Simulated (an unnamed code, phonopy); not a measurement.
# How BaS (Fm-3m) expands on warming, part 3 of 3

Wanted: α(T), C_P(T) and B(T) of BaS in the quasi-harmonic approximation.

unnamed code; DFT r2SCAN, scalar-relativistic, plane waves, PAW (the session's first sound run).

So far. Step 4 (Relaxing to small residual forces and stress): The residual pressure is -0.0093 GPa, small enough for phonons. Step 7 (Relaxing at another setting): The residual pressure is -5.6e-4 GPa, small enough for phonons.

### Step 8. Phonons on strained cells

Level of this step: DFT RPBE, scalar-relativistic, plane waves, PAW (unnamed code).

Thermal expansion follows from how the free energy of the vibrations (and of the electrons in a metal) changes with strain, so the program makes strained cells, their phonons and a fit in one run.

The input, input.yaml:

```yaml
crystal:
  lattice:
    - [0.0, 3.2555422893, 3.2555422893]
    - [3.2555422893, 0.0, 3.2555422893]
    - [3.2555422893, 3.2555422893, 0.0]
  atoms:
    - { symbol: Ba, position: [0.0, 0.0, 0.0] }
    - { symbol: S, position: [0.5, 0.5, 0.5] }
kpoints:
  mp_grid: { grid: [8, 8, 8] }
hamiltonian:
  xc: rpbe
scf:
  occupations: { method: fixed }
output:
  eigenvalues: true
phonons:
  method: dfpt
  qmesh: [4, 4, 4]
  temperatures: { t_max: 800.0, t_step: 50 }
  thermal_expansion: {}
```

Command:

```
$ dft run input.yaml --threads 4 --pin off --max-ram 8192MiB --backend cpu --events-out ev --progress --plain --runs-dir out
```

Numbers of over 12 decimals in the logs are rounded to 6 here.

The log of the run:

```text
[...]
Crystal: 2 atoms, lattice volume = 69.008 Å³
Basis set: ecut = 487.2 eV, 1687 PW (Γ), exchange–correlation on 72×72×72 points (8 copies of the dense FFT grid, shifted against one another)
Bands: 12, of which v1, the nominal top of the filled ones, is band 8 counted from 1 (7 counted from 0)
Symmetry: 48 space group operations
[...]
k-points: 29 of 512
[...]
SCF iter   1: F=—  HF=-6868.968892 eV  |F-HF|=—  |Δ(HF+E_count)|=         —  Δρ=1.77e-3  dr2=2.26e-3  ethr=1.77e-3  ⟨swp⟩=5.8  Hψ=2108  notcnv=0  defer=45
[...]
SCF iter   9: F=-6868.969505 eV  HF=-6868.969505 eV  |F-HF|=4.55e-12  |Δ(HF+E_count)|=  5.09e-11  Δρ=1.68e-8  dr2=1.55e-13  ethr=1.00e-12  ⟨swp⟩=8.7  Hψ=2489  notcnv=0
SCF 1 converged in 9 iterations: F = -6868.969505 eV  dr2 = 1.55e-13
[...]
relax step   1: F+E_penalty+E_count = -6868.96950536 eV  Δ(F+E_penalty+E_count) = +0.000e0 eV  max|allowed force component| = 3.073e-30 eV/Å  Δτ_max = 0.0000 Å  (9 SCF iters, accepted)
SCF converged after 9 iterations
Free energy (F): -6868.969505 eV
[...]
Internal energy: -6868.969505 eV  (E = F + TS)
E sigma→0 (E₀):  -6868.969505 eV
Fermi energy:    5.386669 eV
[...]
--- Stress (GPa, compression-positive) ---
       -0.000516      -0.000000      -0.000000
       -0.000000      -0.000516       0.000000
       -0.000000      -0.000000      -0.000516
  P = ⅓ Tr σ = -0.0005 GPa (-0.005 kbar)
--- Band table (eV; the first three rows and the last of 29) ---
  k-point 0: bands = [... 4 lower, -4.8100, 5.3867, 5.3867, 5.3867, 9.0264, 9.4292, 9.4292, 9.4292]
  k-point 1: bands = [... 4 lower, -4.5939, 5.0387, 5.2183, 5.2183, 9.3863, 9.6031, 9.6333, 9.6333]
  k-point 2: bands = [... 4 lower, -4.2238, 4.3944, 4.8743, 4.8743, 9.5919, 10.2074, 10.2074, 10.7057]
  k-point 28: bands = [... 4 lower, -4.3302, 4.4276, 4.9487, 4.9487, 9.7490, 9.7490, 11.5093, 12.1146]
── thermal expansion: 3 new cells, 3 in all ──
thermal expansion: relaxation of cell 2
thermal expansion: relaxation of cell 3
── thermal expansion: 2 new cells, 5 in all ──
thermal expansion: relaxation of cell 4
thermal expansion: lower-state search of cell 4
thermal expansion: phonons of cell 4
thermal expansion: relaxation of cell 5
thermal expansion: phonons of cell 5
── thermal expansion: 6 new cells, 11 in all ──
thermal expansion: relaxation of cell 6
thermal expansion: relaxation of cell 7
thermal expansion: relaxation of cell 8
thermal expansion: relaxation of cell 9
thermal expansion: relaxation of cell 10
thermal expansion: relaxation of cell 11
thermal expansion: phonons of cell 6
thermal expansion: phonons of cell 7
thermal expansion: phonons of cell 8
--- Relaxed structure (1 steps of the walk, 1 accepted, 0 SCFs on fresh bases) ---
  F+E_penalty+E_count = -6868.96950536 eV   max|allowed force component| = 3.073e-30 eV/Å
  atoms:
    - { symbol: Ba, position: [0.0, 0.0, 0.0] }
    - { symbol: S, position: [0.5, 0.5, 0.5] }
--- Thermal expansion: 11 cells in 3 rounds, 0 GPa ---
  no lower state was reached at cell 4
  without vibrations: a 4.60401, b 4.60401, c 4.60401 Å, V 69.0072 Å³, B 37.07 GPa
  at 0 K: a 4.61091, b 4.61091, c 4.61091 Å, V 69.3179 Å³, B 36.48 GPa
  zero-point expansion: a +0.150, b +0.150, c +0.150, V +0.450 %
      T/K        a/Å        b/Å        c/Å       V/Å³ | expansion of a, b, c, V (1e-6/K)   | that of V in the mean from 25 °C | C_P, C_V (J/mol K of the cell) | B_T, B_S (GPa)
     0.00    4.61091    4.61091    4.61091    69.3179 |    0.00    0.00    0.00    0.00 |   42.70 |     0.000     0.000 |    36.48    36.48
   100.00    4.61438    4.61438    4.61438    69.4743 |   14.46   14.46   14.46   43.38 |   53.02 |    39.236    38.954 |    35.77    36.03
   200.00    4.62206    4.62206    4.62206    69.8220 |   18.07   18.07   18.07   54.20 |   56.58 |    47.532    46.680 |    34.52    35.15
   298.15    4.63065    4.63065    4.63065    70.2118 |   19.67   19.67   19.67   59.01 |       - |    49.871    48.415 |    33.19    34.19
   350.00    4.63546    4.63546    4.63546    70.4310 |   20.40   20.40   20.40   61.20 |   60.20 |    50.623    48.819 |    32.45    33.65
   450.00    4.64526    4.64526    4.64526    70.8785 |   21.85   21.85   21.85   65.54 |   62.53 |    51.800    49.246 |    30.95    32.56
   550.00    4.65579    4.65579    4.65579    71.3615 |   23.47   23.47   23.47   70.41 |   65.02 |    52.903    49.463 |    29.36    31.40
   650.00    4.66716    4.66716    4.66716    71.8858 |   25.39   25.39   25.39   76.18 |   67.76 |    54.103    49.588 |    27.65    30.17
   750.00    4.67956    4.67956    4.67956    72.4603 |   27.76   27.76   27.76   83.27 |   70.87 |    55.524    49.666 |    25.81    28.85
   800.00    4.68622    4.68622    4.68622    72.7701 |   29.16   29.16   29.16   87.49 |   72.60 |    56.359    49.695 |    24.83    28.16
  the static fit leaves 0.000 meV an atom of the energies and, of the stresses, 0.000 GPa of each cell's largest along a strain (root mean squares over the cells), whose Pulay part it has at -0.002 GPa
  vibrations' free energy: its fit leaves 0.0008 meV an atom at the most
  the electrons' free energy at temperature is not in it: every band gap is over 0.83 eV
  free energies summed between the sampled wave vectors
  estimated error of the fitted expansion in any direction: up to 0.199e-6/K, at 800 K (an estimate, not a bound: it was exceeded on models of known expansion)
  by sums over the sampled wave vectors an expansion of the volume parts by up to 0.21e-6/K
  by a static energy of one degree less an expansion of the volume parts by up to 0.16e-6/K
  band gaps on the cells' k-points are 2.395 to 2.515 eV
```

Run time: 17 min. Hardware: 4 threads of Arm Neoverse V1, shared host; peak memory 1.7 GiB.

Numbers from this step:

```yaml
pressure: -5.16e-4 GPa
volume_expansion_coefficient_at_298_k: 59.01 1e-6/K
c_p_at_298_k: 24.94 J/mol-atom/K
entropy_at_298_k: 42.55 J/mol-atom/K
isothermal_bulk_modulus_at_298_k: 33.19 GPa
grueneisen_parameter_at_298_k: 1.710
volume_at_298_k: 35.11 Å³/atom
principal_linear_expansion_coefficients_at_298_k: 19.67, 19.67, 19.67 1e-6/K
```

Strained cells of the study; zero-point energy where phonons were solved; the pressures are stresses at a fixed cutoff and can carry an offset from the finite basis. Expansion cells, by row:

```tsv
cell	|a| (Å)	|b| (Å)	|c| (Å)	V (Å³/atom)	E - E_lowest (meV/atom)	pressure, compression positive (GPa)	gap (eV)	zero-point energy (meV/atom)
1	4.604	4.604	4.604	34.5	0	-0.003	2.432	-
2	4.641	4.641	4.641	35.34	2.24	-0.843	2.459	-
3	4.567	4.567	4.567	33.69	2.323	0.931	2.402	-
4	4.604	4.604	4.604	34.51	0	-0.011	2.433	21.96
5	4.627	4.627	4.627	35.03	0.91	-0.547	2.45	21.43
6	4.654	4.654	4.654	35.63	4.005	-1.11	2.467	20.82
7	4.678	4.678	4.678	36.2	8.852	-1.602	2.483	20.25
8	4.703	4.703	4.703	36.78	15.5	-2.059	2.497	19.67
9	4.559	4.559	4.559	33.49	3.605	1.173	2.395	-
10	4.581	4.581	4.581	34	0.876	0.562	2.414	-
11	4.741	4.741	4.741	37.67	28.7	-2.683	2.515	-
```

Quasi-harmonic; a, b, c are the run's own cell vectors. Expansion, by row:

```tsv
T (K)	a (Å)	b (Å)	c (Å)	alpha (deg)	beta (deg)	gamma (deg)	cell volume (Å³/cell)	alpha_a (1e-6/K)	alpha_b (1e-6/K)	alpha_c (1e-6/K)	alpha_V (1e-6/K)	C_P (J/mol-atom/K)	C_V (J/mol-atom/K)	S (J/mol-atom/K)	B_T (GPa)	B_S (GPa)	Grueneisen	extrapolation	fit error (1e-6/K)
0	4.611	4.611	4.611	60	60	60	69.32	0	0	0	0	0	0	0	36.48	36.48	-	0	0
50	4.612	4.612	4.612	60	60	60	69.35	8.29	8.29	8.29	24.87	11.56	11.54	6.586	36.29	36.37	1.633	0	0.01
100	4.614	4.614	4.614	60	60	60	69.47	14.46	14.46	14.46	43.38	19.62	19.48	17.56	35.77	36.03	1.666	0	0.01
150	4.618	4.618	4.618	60	60	60	69.64	16.82	16.82	16.82	50.45	22.49	22.21	26.15	35.16	35.6	1.675	0	0.02
200	4.622	4.622	4.622	60	60	60	69.82	18.07	18.07	18.07	54.2	23.77	23.34	32.81	34.52	35.15	1.685	0	0.03
250	4.626	4.626	4.626	60	60	60	70.02	18.95	18.95	18.95	56.84	24.48	23.9	38.2	33.85	34.67	1.697	0	0.03
298.1	4.631	4.631	4.631	60	60	60	70.21	19.67	19.67	19.67	59.01	24.94	24.21	42.55	33.19	34.19	1.71	0	0.02
300	4.631	4.631	4.631	60	60	60	70.22	19.69	19.69	19.69	59.08	24.95	24.22	42.71	33.16	34.17	1.711	0	0.02
350	4.635	4.635	4.635	60	60	60	70.43	20.4	20.4	20.4	61.2	25.31	24.41	46.58	32.45	33.65	1.725	0	0.02
400	4.64	4.64	4.64	60	60	60	70.65	21.11	21.11	21.11	63.33	25.62	24.54	49.98	31.71	33.11	1.741	0	0.03
450	4.645	4.645	4.645	60	60	60	70.88	21.85	21.85	21.85	65.54	25.9	24.62	53.02	30.95	32.56	1.758	0	0.04
500	4.65	4.65	4.65	60	60	60	71.12	22.63	22.63	22.63	67.88	26.17	24.68	55.76	30.17	31.99	1.777	0	0.06
550	4.656	4.656	4.656	60	60	60	71.36	23.47	23.47	23.47	70.41	26.45	24.73	58.27	29.36	31.4	1.796	0	0.07
600	4.661	4.661	4.661	60	60	60	71.62	24.39	24.39	24.39	73.16	26.74	24.77	60.58	28.52	30.79	1.817	0	0.08
650	4.667	4.667	4.667	60	60	60	71.89	25.39	25.39	25.39	76.18	27.05	24.79	62.73	27.65	30.17	1.839	0	0.08
700	4.673	4.673	4.673	60	60	60	72.17	26.51	26.51	26.51	79.53	27.39	24.82	64.75	26.75	29.52	1.863	0	0.05
750	4.68	4.68	4.68	60	60	60	72.46	27.76	27.76	27.76	83.27	27.76	24.83	66.65	25.81	28.85	1.888	0	0.06
800	4.686	4.686	4.686	60	60	60	72.77	29.16	29.16	29.16	87.49	28.18	24.85	68.46	24.83	28.16	1.916	0	0.2
```

Table of expansion coefficient by temperature; values in 1e-6/K:

```tsv
temperature (K)	volume	principal 1
0	0	0
50	24.9	8.29
100	43.4	14.5
150	50.5	16.8
200	54.2	18.1
250	56.8	18.9
298	59.0	19.7
300	59.1	19.7
350	61.2	20.4
400	63.3	21.1
450	65.5	21.9
500	67.9	22.6
550	70.4	23.5
600	73.2	24.4
650	76.2	25.4
700	79.5	26.5
750	83.3	27.8
800	87.5	29.2
```

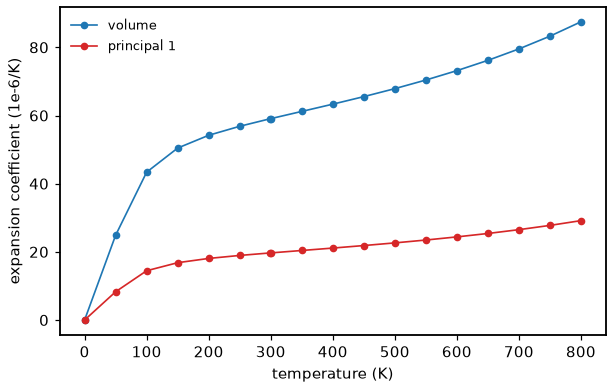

Expansion coefficient against temperature.

At 298 K the volume expansion is 59.0 × 10⁻⁶/K and B_T is 33.2 GPa.

### Step 9. Free-energy fit

This step: DFT RPBE, scalar-relativistic, plane waves, PAW (phonopy 4.10.0).

This step gave:

```
volume expansion coefficient at 300 K : 59.05 1e-6/K
isothermal bulk modulus at 300 K      : 33.17 GPa
C_P at 300 K                          : 25.05 J/mol-atom/K
Grüneisen parameter at 300 K          : 1.71
```

Table of energy (each curve on its own zero) by volume; values in meV/atom:

```tsv
volume (Å³/atom)	static	F at 0 K	F at 300 K	F at 800 K
34.512	0	1.13	4.41	11.5
35.032	0.91	1.51	3.33	7.24
35.629	4	4	4.09	4.23
36.201	8.85	8.27	6.62	3.02
36.782	15.5	14.3	10.8	3.27
```

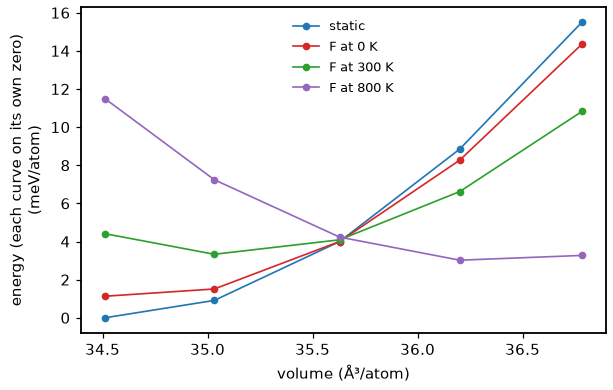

Energy (each curve on its own zero), plotted against volume.

Phonopy-qha, vinet fit of F(V) at each temperature. Qha vinet, by row:

```tsv
T (K)	fitted volume (Å³/atom)	alpha_V (1e-6/K)	B_T (GPa)	C_P (J/mol-atom/K)	Grueneisen
100	34.74	41.57	35.77	19.62	1.597
150	34.82	49.92	35.16	22.68	1.658
200	34.91	54.01	34.52	23.93	1.68
250	35.01	56.76	33.86	24.6	1.695
300	35.11	59.05	33.17	25.05	1.71
350	35.22	61.2	32.45	25.39	1.725
400	35.33	63.34	31.71	25.68	1.742
450	35.44	65.57	30.95	25.95	1.759
500	35.56	67.93	30.16	26.21	1.777
550	35.68	70.48	29.35	26.49	1.797
600	35.81	73.25	28.51	26.77	1.818
650	35.94	76.29	27.64	27.08	1.841
700	36.08	79.65	26.74	27.41	1.865
750	36.23	83.38	25.81	27.78	1.891
```

The volume expansion coefficient by temperature; values in 1e-6/K:

```tsv
temperature (K)	phonopy-qha, Vinet	unnamed code's own study
100	41.6	43.4
150	49.9	50.5
200	54.0	54.2
250	56.8	56.8
300	59.0	59.1
350	61.2	61.2
400	63.3	63.3
450	65.6	65.5
500	67.9	67.9
550	70.5	70.4
600	73.2	73.2
650	76.3	76.2
700	79.7	79.5
750	83.4	83.3
```

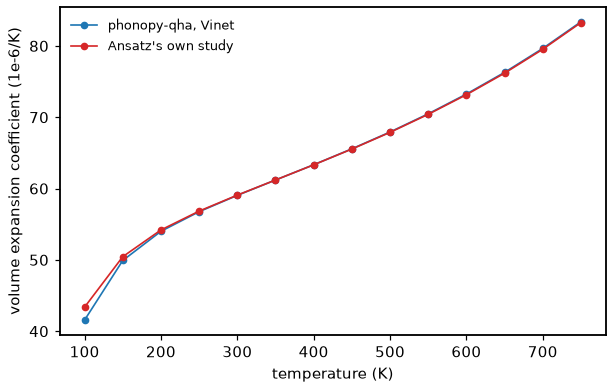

Volume expansion coefficient against temperature.

The fit gives a volume expansion of 59.0 × 10⁻⁶/K at 300 K, against 59.0 at 298 K from the study itself, whose static fit uses more cells.

### Step 10. Results

```yaml
settings_of_these_figures: RPBE, 487.2 eV, k 8×8×8, q 4×4×4
volume_expansion_coefficient_at_298_k: 59.01 1e-6/K
c_p_at_298_k: 24.94 J/mol-atom/K
entropy_at_298_k: 42.55 J/mol-atom/K
isothermal_bulk_modulus_at_298_k: 33.19 GPa
grueneisen_parameter_at_298_k: 1.710
volume_at_298_k: 35.11 Å³/atom
principal_linear_expansion_coefficients_at_298_k: 19.67, 19.67, 19.67 1e-6/K
```

In words: Near room temperature BaS expands by 59.0 × 10⁻⁶/K in volume by RPBE, with C_P = 24.9 J/(mol K) per mole of atoms and B_T = 33.2 GPa. Between 298.15 and 800 K the bulk modulus falls by 25 % and the Grüneisen parameter grows; in this range the quasi-harmonic approximation, which lacks anharmonicity at fixed volume, tends to overshoot. C_P at room temperature is 100 % of the classical 3R an atom; C_V is 97 %, and the rest is expansion work. The PAW files were made for PBE and are used here under another functional, for which the program regenerates the frozen cores.

[Logs are printed without paths, hosts, clocks, repeated set-up lines and the standing remarks that a program may print on its own settings, such as how far it seeks lower states.]

[Hosts, paths, dates, database ids (printed as entryN), source tags and the programs' standing remarks are cut or masked in the printed files.]

[A step with changed settings may run another functional than the one named; its input shows which.]
